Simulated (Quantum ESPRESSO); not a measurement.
# Electron bands of LiBr

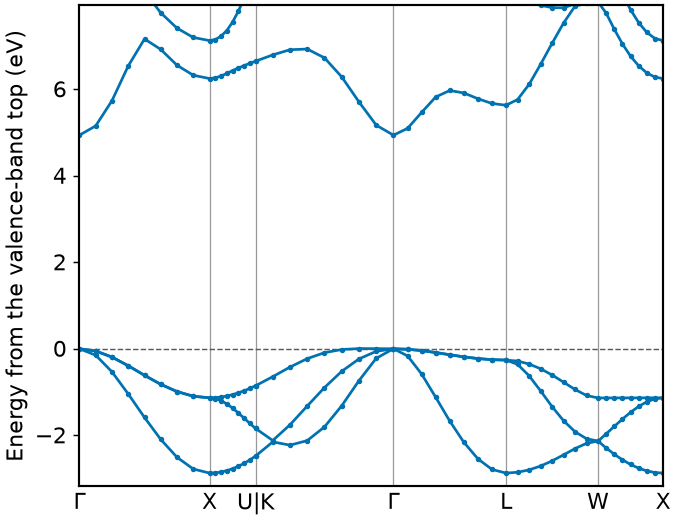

LiBr, cubic, space group Fm3̄m (No. 225); a = 5.501 Å. These bands were calculated in Quantum ESPRESSO with the PBE functional (a plane-wave cutoff of 1034 eV). Dots are the computed points. Zero is the top of the valence band.

On the lines shown, the highest filled state is between Γ and K (about 25 % of the way from Γ), the lowest empty one at Γ. The gap is 4.93 eV, only 5 meV less than the smallest vertical one. The uppermost set of filled bands, three in number, spans 2.9 eV on these lines. Gaps from PBE tend to fall short of measured ones, often by a third or more. The run leaves out spin–orbit coupling, which splits some of these bands by up to a few tenths of an eV.

Wall times in the study that this comes from, which may hold more runs than are used here (Quantum ESPRESSO's pw.x, PBE, LiBr, 2 atoms, cutoff 76 Ry), all on 4 MPI ranks of Arm Neoverse V1, shared host:

| run | k-mesh | wall time |
| --- | --- | --- |
| SCF | 6×6×6 | 5 s |
| bands at fixed density | – | 4.2 s |

Each time is that of one step. Some steps read the files of earlier runs, which need not all be listed here.

[This study's Quantum ESPRESSO runs used version 7.5.]
